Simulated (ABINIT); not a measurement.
**SbSI (Pna2_1): G0W0 with ABINIT, start to end**

Wanted: ground state, empty states, screening and self-energy for SbSI (Pna2_1).

Main program and level: ABINIT 10.8.3; LDA and many-body steps on it, plane waves.

**What was measured.**

- Gap 2 eV: indirect gap from absorption edge; optical absorption (earlier work); 80 K; bulk crystal (crystal from earlier literature) (quoted in “Charge carrier coupling to the soft phonon mode in a ferroelectric semiconductor”, 2022, arxiv:2205.10960).

**1. Set-up**

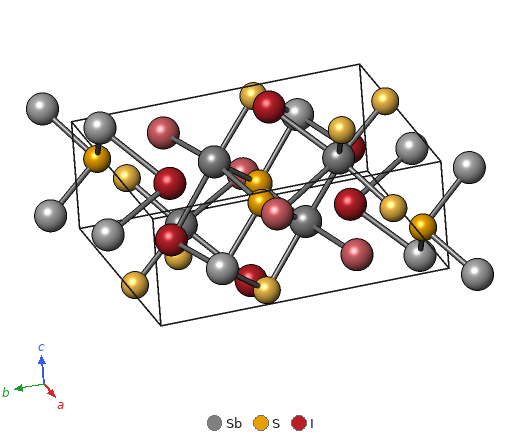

The cell as given, from a free direction (antimony grey, sulfur orange, iodine red). Some periodic images of atoms are drawn too.

The cell and positions are those that the Materials Project relaxed with its own functionals (PBE, PBE+U or r2SCAN), kept fixed. Spin-orbit coupling is left out unless a step names it.

**2. Ground state**

This step: ABINIT 10.8.3; DFT, LDA, plane waves, norm-conserving pseudopotentials.

The ground-state density comes first.

File run.abi:

```
acell 3*1.0 Angstrom
rprim 
  9.150549000000 0.000000000000 0.000000000000
  0.000000000000 10.702902000000 0.000000000000
  0.000000000000 0.000000000000 4.143220000000
ntypat 3
znucl 51 16 53
natom 12
typat 1 1 1 1 2 2 2 2 3 3 3 3
xred 
  0.604376000000 0.377816000000 0.281016000000
  0.395624000000 0.622184000000 0.781016000000
  0.895624000000 0.877816000000 0.781016000000
  0.104376000000 0.122184000000 0.281016000000
  0.350023000000 0.459803000000 0.267326000000
  0.649977000000 0.540197000000 0.767326000000
  0.149977000000 0.959803000000 0.767326000000
  0.850023000000 0.040197000000 0.267326000000
  0.009848000000 0.682230000000 0.260958000000
  0.990152000000 0.317770000000 0.760958000000
  0.490152000000 0.182230000000 0.760958000000
  0.509848000000 0.817770000000 0.260958000000
pp_dirpath "pseudos"
pseudos "Sb.upf, S.upf, I.upf"
ecut 40
ngkpt 2 2 4
nshiftk 1
shiftk 0 0 0
kptopt 1
chksymbreak 0
nband 102
occopt 1
tolvrs 1e-08
nstep 60
prtwf 0
optforces 0
optstress 0
indata_prefix "in"
outdata_prefix "out"
tmpdata_prefix "tmp"
```

On the command line:

```bash
$ OMP_NUM_THREADS=1 mpirun -n 4 abinit run.abi > log
```

Numbers of over 12 decimals in the logs are rounded to 6 here.

The log of the run:

```text
.Version 10.8.3 of ABINIT. v10.8.2 released Aug 2026.

 Symmetries : space group Pn a 2_1 (# 33); Bravais oP (primitive ortho.)
================================================================================
 Values of the parameters that define the memory need of the present run
     intxc =       0    ionmov =       0      iscf =       7    lmnmax =       6
     lnmax =       6     mgfft =     120  mpssoang =       3    mqgrid =    5759
     natom =      12  nloc_mem =       1    nspden =       1   nspinor =       1
    nsppol =       1      nsym =       4    n1xccc =    2501    ntypat =       3
    occopt =       1   xclevel =       1
-    mband =         102        mffmem =           1         mkmem =           3
       mpw =       33114          nfft =      576000          nkpt =          12
================================================================================
  Rough estimation (10% accuracy) of disk space for files :
================================================================================

--------------------------------------------------------------------------------
------------- Echo of variables that govern the present computation ------------
--------------------------------------------------------------------------------
 -outvars: echo values of preprocessed input variables --------
            acell      1.8897261259E+00  1.8897261259E+00  1.8897261259E+00 Bohr

      chksymbreak           0
             ecut      4.00000000E+01 Hartree
-          fftalg         312

              ixc       -1012
              kpt      0.00000000E+00  0.00000000E+00  0.00000000E+00
                       5.00000000E-01  0.00000000E+00  0.00000000E+00
                       0.00000000E+00  5.00000000E-01  0.00000000E+00
                       5.00000000E-01  5.00000000E-01  0.00000000E+00
                       0.00000000E+00  0.00000000E+00  2.50000000E-01
                       5.00000000E-01  0.00000000E+00  2.50000000E-01
                       0.00000000E+00  5.00000000E-01  2.50000000E-01
                       5.00000000E-01  5.00000000E-01  2.50000000E-01
                       0.00000000E+00  0.00000000E+00  5.00000000E-01
                       5.00000000E-01  0.00000000E+00  5.00000000E-01
                       0.00000000E+00  5.00000000E-01  5.00000000E-01
[...]
kptrlatt        2    0    0      0    2    0      0    0    4
          kptrlen      3.13182043E+01
P           mkmem           3
            natom          12
            nband         102
            ngfft         100     120      48
             nkpt          12
            nstep          60
             nsym           4
           ntypat           3
              occ      2.000000  2.000000  2.000000  2.000000  2.000000  2.000000
                       2.000000  2.000000  2.000000  2.000000  2.000000  2.000000
                       2.000000  2.000000  2.000000  2.000000  2.000000  2.000000
                       2.000000  2.000000  2.000000  2.000000  2.000000  2.000000
                       2.000000  2.000000  2.000000  2.000000  2.000000  2.000000
                       2.000000  2.000000  2.000000  2.000000  2.000000  2.000000
                       2.000000  2.000000  2.000000  2.000000  2.000000  2.000000
                       2.000000  2.000000  2.000000  2.000000  2.000000  2.000000
                       2.000000  2.000000  2.000000  2.000000  2.000000  2.000000
   [... 6 further rows ...]
                       2.000000  2.000000  0.000000  0.000000  0.000000  0.000000
                       0.000000  0.000000  0.000000  0.000000  0.000000  0.000000
        optforces           0
        optstress           0
            prtwf           0
            rprim      9.1505490000E+00  0.0000000000E+00  0.0000000000E+00
[...]
spgroup          33

           tolvrs      1.00000000E-08

             xred      6.0437600000E-01  3.7781600000E-01  2.8101600000E-01
[...]
znucl       51.00000   16.00000   53.00000

================================================================================

 chkinp: Checking input parameters for consistency.

================================================================================
== DATASET  1 ==================================================================
-   mpi_nproc: 4, omp_nthreads: 1 (-1 if OMP is not activated)

--- !DatasetInfo
iteration_state: {dtset: 1, }
dimensions: {natom: 12, nkpt: 12, mband: 102, nsppol: 1, nspinor: 1, nspden: 1, mpw: 33114, }
cutoff_energies: {ecut:  40.0, pawecutdg:  -1.0, }
electrons: {nelect:   1.84000000E+02, charge:   0.00000000E+00, occopt:   1.00000000E+00, tsmear:   1.00000000E-02, }

 Real(R)+Recip(G) space primitive vectors, cartesian coordinates (Bohr,Bohr^-1):
 R(1)= 17.2920315  0.0000000  0.0000000  G(1)=  0.0578301  0.0000000  0.0000000
 R(2)=  0.0000000 20.2255535  0.0000000  G(2)=  0.0000000  0.0494424  0.0000000
 R(3)=  0.0000000  0.0000000  7.8295511  G(3)=  0.0000000  0.0000000  0.1277212
 Unit cell volume ucvol=  2.7383143E+03 bohr^3
 Angles (23,13,12)=  9.00000000E+01  9.00000000E+01  9.00000000E+01 degrees

 getcut: wavevector=  0.0000  0.0000  0.0000  ngfft= 100 120  48
         ecut(hartree)=     40.000   => boxcut(ratio)=   2.03123

[...]
ETOT  1  -1543.7362143671    -1.544E+03 8.023E-01 7.791E+02
 ETOT  2  -1551.3078401924    -7.572E+00 2.956E-02 7.941E+02
 ETOT  3  -1551.3641601072    -5.632E-02 7.250E-03 7.392E+01
 ETOT  4  -1551.3668438094    -2.684E-03 4.144E-03 2.846E+01
 ETOT  5  -1551.3694222093    -2.578E-03 2.135E-03 4.447E+00
 ETOT  6  -1551.3697582191    -3.360E-04 1.383E-03 1.384E-01
 ETOT  7  -1551.3697700330    -1.181E-05 7.531E-04 1.910E-03
 ETOT  8  -1551.3697702580    -2.250E-07 1.030E-03 4.317E-04
 ETOT  9  -1551.3697702955    -3.749E-08 5.858E-04 5.460E-05
 ETOT 10  -1551.3697702982    -2.714E-09 6.465E-04 2.074E-06
 ETOT 11  -1551.3697702983    -4.002E-11 5.658E-04 4.028E-07
 ETOT 12  -1551.3697702983    -7.367E-11 4.607E-04 2.940E-08
 ETOT 13  -1551.3697702985    -1.050E-10 4.102E-04 1.340E-09

 At SCF step   13       vres2   =  1.34E-09 < tolvrs=  1.00E-08 =>converged.

--- !ResultsGS
iteration_state: {dtset: 1, }
comment   : Summary of ground state results
lattice_vectors:
- [ 17.2920315,   0.0000000,   0.0000000, ]
- [  0.0000000,  20.2255535,   0.0000000, ]
- [  0.0000000,   0.0000000,   7.8295511, ]
lattice_lengths: [  17.29203,   20.22555,    7.82955, ]
lattice_angles: [ 90.000,  90.000,  90.000, ] # degrees, (23, 13, 12)
lattice_volume:   2.7383143E+03
convergence: {deltae: -1.050E-10, res2:  1.340E-09, residm:  4.102E-04, diffor:  0.000E+00, }
etotal    :  -1.55136977E+03
entropy   :   0.00000000E+00
fermie    :   9.09395635E-02
cartesian_stress_tensor: null
pressure_GPa: null
xred      :
- [  6.0438E-01,   3.7782E-01,   2.8102E-01, Sb]
- [  3.9562E-01,   6.2218E-01,   7.8102E-01, Sb]
- [  8.9562E-01,   8.7782E-01,   7.8102E-01, Sb]
- [  1.0438E-01,   1.2218E-01,   2.8102E-01, Sb]
- [  3.5002E-01,   4.5980E-01,   2.6733E-01,  S]
- [  6.4998E-01,   5.4020E-01,   7.6733E-01,  S]
- [  1.4998E-01,   9.5980E-01,   7.6733E-01,  S]
- [  8.5002E-01,   4.0197E-02,   2.6733E-01,  S]
- [  9.8480E-03,   6.8223E-01,   2.6096E-01,  I]
- [  9.9015E-01,   3.1777E-01,   7.6096E-01,  I]
- [  4.9015E-01,   1.8223E-01,   7.6096E-01,  I]
- [  5.0985E-01,   8.1777E-01,   2.6096E-01,  I]
cartesian_forces: null
force_length_stats: {min: null, max: null, mean: null, }

 Integrated electronic density in atomic spheres:
 ------------------------------------------------
 Atom  Sphere_radius  Integrated_density
[...]
================================================================================

 ----iterations are completed or convergence reached----

 Mean square residual over all n,k,spin=   10.468E-07; max=  41.016E-05
 reduced coordinates (array xred) for   12 atoms
[...]
0.850023000000      0.040197000000      0.267326000000
       0.009848000000      0.682230000000      0.260958000000
       0.990152000000      0.317770000000      0.760958000000
       0.490152000000      0.182230000000      0.760958000000
       0.509848000000      0.817770000000      0.260958000000
 rms dE/dt=  0.0000E+00; max dE/dt=  0.0000E+00; dE/dt below (all hartree)
    1       0.000000000000      0.000000000000      0.000000000000
    2       0.000000000000      0.000000000000      0.000000000000
    3       0.000000000000      0.000000000000      0.000000000000
    4       0.000000000000      0.000000000000      0.000000000000
    5       0.000000000000      0.000000000000      0.000000000000
    6       0.000000000000      0.000000000000      0.000000000000
    7       0.000000000000      0.000000000000      0.000000000000
    8       0.000000000000      0.000000000000      0.000000000000
    9       0.000000000000      0.000000000000      0.000000000000
   10       0.000000000000      0.000000000000      0.000000000000
[...]
cartesian coordinates (angstrom) at end:
[...]
8      7.778177     0.430225     1.107590
    9      0.090115     7.301841     1.081206
   10      9.060434     3.401061     3.152816
   11      4.485160     1.950390     3.152816
   12      4.665389     8.752512     1.081206
 length scales=  1.889726125908  1.889726125908  1.889726125908 bohr
              =  1.000000000000  1.000000000000  1.000000000000 angstroms
 prteigrs : about to open file out_EIG
 Fermi (or HOMO) energy (hartree) =   0.09094   Average Vxc (hartree)=  -0.33954
 Eigenvalues (hartree) for nkpt=  12  k points:
 kpt#   1, nband=102, wtk=  0.06250, kpt=  0.0000  0.0000  0.0000 (reduced coord)
  -5.18565   -5.18565   -5.18565   -5.18564   -3.46314   -3.46314   -3.46314   -3.46314
  -3.46278   -3.46278   -3.46278   -3.46278   -3.46062   -3.46062   -3.46062   -3.46062
  -1.51774   -1.51774   -1.51774   -1.51774   -1.51761   -1.51761   -1.51761   -1.51761
  -1.51503   -1.51503   -1.51503   -1.51503   -1.51377   -1.51377   -1.51377   -1.51377
  -1.51326   -1.51326   -1.51326   -1.51326   -0.96203   -0.96201   -0.96198   -0.96197
  -0.96195   -0.96191   -0.96190   -0.96189   -0.96065   -0.96063   -0.96041   -0.96039
  -0.96026   -0.96025   -0.96020   -0.96017   -0.96000   -0.96000   -0.95983   -0.95983
  -0.40073   -0.39691   -0.34343   -0.33895   -0.33376   -0.33104   -0.32966   -0.32949
  -0.22655   -0.21974   -0.16351   -0.15569   -0.04921   -0.04641   -0.02588   -0.02204
  -0.00730   -0.00636    0.00278    0.00909    0.03242    0.03716    0.03742    0.04863
   0.04988    0.05682    0.05815    0.05884    0.05948    0.06129    0.06656    0.07189
   0.07428    0.07504    0.08252    0.08884    0.16148    0.16239    0.17869    0.18226
   0.18640    0.18656    0.19129    0.19796    0.22078    0.23115
 prteigrs : prtvol=0 or 1, do not print more k-points.

--- !EnergyTerms
iteration_state     : {dtset: 1, }
comment             : Components of total free energy in Hartree
kinetic             :  6.00333112579164E+02
hartree             :  5.67025347083634E+02
xc                  : -2.70924844375418E+02
Ewald energy        : -6.89872279033095E+02
psp_core            :  2.04475664146660E+01
local_psp           : -1.61230095773193E+03
non_local_psp       : -1.66077715235475E+02
total_energy        : -1.55136977029845E+03
total_energy_eV     : -4.22149220299300E+04
band_energy         : -2.29547582749348E+02

== END DATASET(S) ==============================================================
================================================================================

 -outvars: echo values of variables after computation  --------
           etotal     -1.5513697703E+03
            nband         102
             nkpt          12
          spgroup          33
 [... the other variables as echoed above ...]

 Calculation completed.
```

The job ended after 13 min (4 MPI ranks of Arm Neoverse V1, shared host; peak memory 1.3 GiB; 53 min of CPU time).

Numbers from this step:

| Property | Result |
| --- | --- |
| total energy | -42214.9220 eV |
| gap | 1.625 eV |
| k of the valence top | 0.5, 0, 0 |
| k of the conduction bottom | 0.5, 0.5, 0 |
| least direct gap | 1.670 eV |

The gap is indirect, with the least direct gap 0.04 eV higher.

**3. Empty states on the mesh, 2×1×4 mesh, 267 bands**

The sums over transitions need many empty states on a uniform mesh; this step solves for them.

Edit run.abi of step 2 so:

```diff
@@ -25,3 +25,3 @@
 ecut 40
-ngkpt 2 2 4
+ngkpt 2 1 4
 nshiftk 1
@@ -30,9 +30,10 @@
 chksymbreak 0
-nband 102
-occopt 1
-tolvrs 1e-08
+iscf -2
+irdden 1
+istwfk *1
+nband 267
+nbdbuf 24
+tolwfr 1e-09
 nstep 60
-prtwf 0
-optforces 0
-optstress 0
+prtvol 0
 indata_prefix "in"
```

The log of the run:

```text
.Version 10.8.3 of ABINIT. v10.8.2 released Aug 2026.

 Symmetries : space group Pn a 2_1 (# 33); Bravais oP (primitive ortho.)
[... echo of the input left out ...]
== DATASET  1 ==================================================================
-   mpi_nproc: 4, omp_nthreads: 1 (-1 if OMP is not activated)

--- !DatasetInfo
iteration_state: {dtset: 1, }
dimensions: {natom: 12, nkpt: 6, mband: 267, nsppol: 1, nspinor: 1, nspden: 1, mpw: 33148, }
cutoff_energies: {ecut:  40.0, pawecutdg:  -1.0, }
electrons: {nelect:   1.84000000E+02, charge:   0.00000000E+00, occopt:   1.00000000E+00, tsmear:   1.00000000E-02, }

 Real(R)+Recip(G) space primitive vectors, cartesian coordinates (Bohr,Bohr^-1):
 R(1)= 17.2920315  0.0000000  0.0000000  G(1)=  0.0578301  0.0000000  0.0000000
 R(2)=  0.0000000 20.2255535  0.0000000  G(2)=  0.0000000  0.0494424  0.0000000
 R(3)=  0.0000000  0.0000000  7.8295511  G(3)=  0.0000000  0.0000000  0.1277212
 Unit cell volume ucvol=  2.7383143E+03 bohr^3
 Angles (23,13,12)=  9.00000000E+01  9.00000000E+01  9.00000000E+01 degrees

 getcut: wavevector=  0.0000  0.0000  0.0000  ngfft= 100 120  48
         ecut(hartree)=     40.000   => boxcut(ratio)=   2.03123

--- Pseudopotential description ------------------------------------------------
- Sb Generated using ONCVPSP code by D. R. Hamann
- 51.00000  23.00000  180309                  znucl, zion, pspdat
12 -1012 2 -1 1416                            pspcod,pspxc,lmax,lloc,mmax
     nproj     2     2     2
  pspatm : epsatm=   28.31692806
         --- l  ekb(1:nproj) -->
             0    9.526597   -0.496072
             1    3.688000   -0.447498
             2   -2.897051   -0.798973
 pspatm: atomic psp has been read  and splines computed

- S Generated using ONCVPSP code by D. R. Hamann
- 16.00000   6.00000  180309                  znucl, zion, pspdat
12 -1012 2 -1 1132                            pspcod,pspxc,lmax,lloc,mmax
     nproj     2     2     2
  pspatm : epsatm=    8.64647033
         --- l  ekb(1:nproj) -->
[...]
pspatm: atomic psp has been read  and splines computed

- I Generated using ONCVPSP code by D. R. Hamann
- 53.00000  17.00000  201210                  znucl, zion, pspdat
12 -1012 2 -1 1182                            pspcod,pspxc,lmax,lloc,mmax
     nproj     2     2     2
  pspatm : epsatm=   39.11250345
         --- l  ekb(1:nproj) -->
[...]
pspatm: atomic psp has been read  and splines computed

--------------------------------------------------------------------------------

================================================================================
 prteigrs : about to open file out_EIG
 Non-SCF case, kpt    1 (  0.00000  0.00000  0.00000), residuals and eigenvalues=
  4.28E-10  4.28E-10  3.41E-10  3.46E-10  7.17E-10  6.88E-10  8.33E-10  5.26E-10
  6.63E-10  8.48E-10  7.06E-10  8.75E-10  8.16E-10  6.84E-10  6.03E-10  8.15E-10
[...]
-3.4631E+00 -3.4631E+00 -3.4628E+00 -3.4628E+00 -3.4628E+00 -3.4628E+00
 -3.4606E+00 -3.4606E+00 -3.4606E+00 -3.4606E+00 -1.5177E+00 -1.5177E+00
[...]
1.1152E+00  1.1218E+00  1.1242E+00  1.1332E+00  1.1340E+00  1.1365E+00
  1.1426E+00  1.1463E+00  1.1489E+00  1.1517E+00  1.1533E+00  1.1585E+00
[...]
prteigrs : prtvol=0 or 1, do not print more k-points.

--- !ResultsGS
iteration_state: {dtset: 1, }
comment   : Summary of ground state results
lattice_vectors:
- [ 17.2920315,   0.0000000,   0.0000000, ]
- [  0.0000000,  20.2255535,   0.0000000, ]
- [  0.0000000,   0.0000000,   7.8295511, ]
lattice_lengths: [  17.29203,   20.22555,    7.82955, ]
lattice_angles: [ 90.000,  90.000,  90.000, ] # degrees, (23, 13, 12)
lattice_volume:   2.7383143E+03
convergence: {deltae:  0.000E+00, res2:  0.000E+00, residm:  9.988E-10, diffor:  0.000E+00, }
etotal    :  -1.55136977E+03
entropy   :   0.00000000E+00
fermie    :   9.09395635E-02
cartesian_stress_tensor: null
pressure_GPa: null
xred      :
- [  6.0438E-01,   3.7782E-01,   2.8102E-01, Sb]
- [  3.9562E-01,   6.2218E-01,   7.8102E-01, Sb]
- [  8.9562E-01,   8.7782E-01,   7.8102E-01, Sb]
- [  1.0438E-01,   1.2218E-01,   2.8102E-01, Sb]
- [  3.5002E-01,   4.5980E-01,   2.6733E-01,  S]
- [  6.4998E-01,   5.4020E-01,   7.6733E-01,  S]
- [  1.4998E-01,   9.5980E-01,   7.6733E-01,  S]
- [  8.5002E-01,   4.0197E-02,   2.6733E-01,  S]
- [  9.8480E-03,   6.8223E-01,   2.6096E-01,  I]
- [  9.9015E-01,   3.1777E-01,   7.6096E-01,  I]
- [  4.9015E-01,   1.8223E-01,   7.6096E-01,  I]
- [  5.0985E-01,   8.1777E-01,   2.6096E-01,  I]
cartesian_forces: null
force_length_stats: {min: null, max: null, mean: null, }

 Integrated electronic density in atomic spheres:
 ------------------------------------------------
 Atom  Sphere_radius  Integrated_density
[...]
================================================================================

 ----iterations are completed or convergence reached----

 Mean square residual over all n,k,spin=   53.602E-11; max=  99.876E-11
 reduced coordinates (array xred) for   12 atoms
[...]
0.509848000000      0.817770000000      0.260958000000

 cartesian coordinates (angstrom) at end:
    1      5.530372     4.043728     1.164311
    2      3.620177     6.659174     3.235921
    3      8.195451     9.395179     3.235921
[...]
11      4.485160     1.950390     3.152816
   12      4.665389     8.752512     1.081206
 length scales=  1.889726125908  1.889726125908  1.889726125908 bohr
              =  1.000000000000  1.000000000000  1.000000000000 angstroms
 prteigrs : about to open file out_EIG
 Eigenvalues (hartree) for nkpt=   6  k points:
 kpt#   1, nband=267, wtk=  0.12500, kpt=  0.0000  0.0000  0.0000 (reduced coord)
[...]
1.10221    1.10344    1.11261    1.11435    1.11518    1.12175    1.12417    1.13324
   1.13396    1.13649    1.14264    1.14627    1.14891    1.15174    1.15325    1.15849
   1.16139    1.16160    1.16663
 prteigrs : prtvol=0 or 1, do not print more k-points.

== END DATASET(S) ==============================================================
================================================================================

 -outvars: echo values of variables after computation  --------
            nband         267
             nkpt           6
          spgroup          33
 [... the other variables as echoed above ...]

 Calculation completed.
```

Wall time 22 min (4 MPI ranks); peak memory 1.6 GiB.

This step gave:

```
gap                                                           : 1.919 eV
k of the valence top                                          : 0.5, 0, 0
k of the conduction bottom                                    : 0, 0, 0
least direct gap                                              : 1.977 eV
k points computed                                             : 6
lowest point of the top converged band, above the valence top : 25.95 eV
```

On this mesh the gap is 1.919 eV. The earlier step found 1.625 eV, so this mesh misses an edge.

(Continued in part 2 of 2.)

[Paths, hosts, dates, memory and timing lines, banners, echoed tables and standing remarks are left out of the program output.]

[Logs are printed without paths, hosts, clocks, repeated set-up lines and the standing remarks that a program may print on its own settings, such as how far it seeks lower states.]

[Runs of the session that timed out or met a known fault of the program may be left out.]

[Hosts, paths, dates, database ids (printed as entryN), source tags and the programs' standing remarks are cut or masked in the printed files.]

[G0W0 gaps are taken among the corrected bands and points alone; a level outside them can change the order at an edge.]

[Where the unnamed code stands beside ABINIT at settings called matched, ABINIT's density can come from a denser mesh and the files from another edition; pairs whose starting gaps differed by over 0.03 eV were left out, so agreement reads better than it is.]
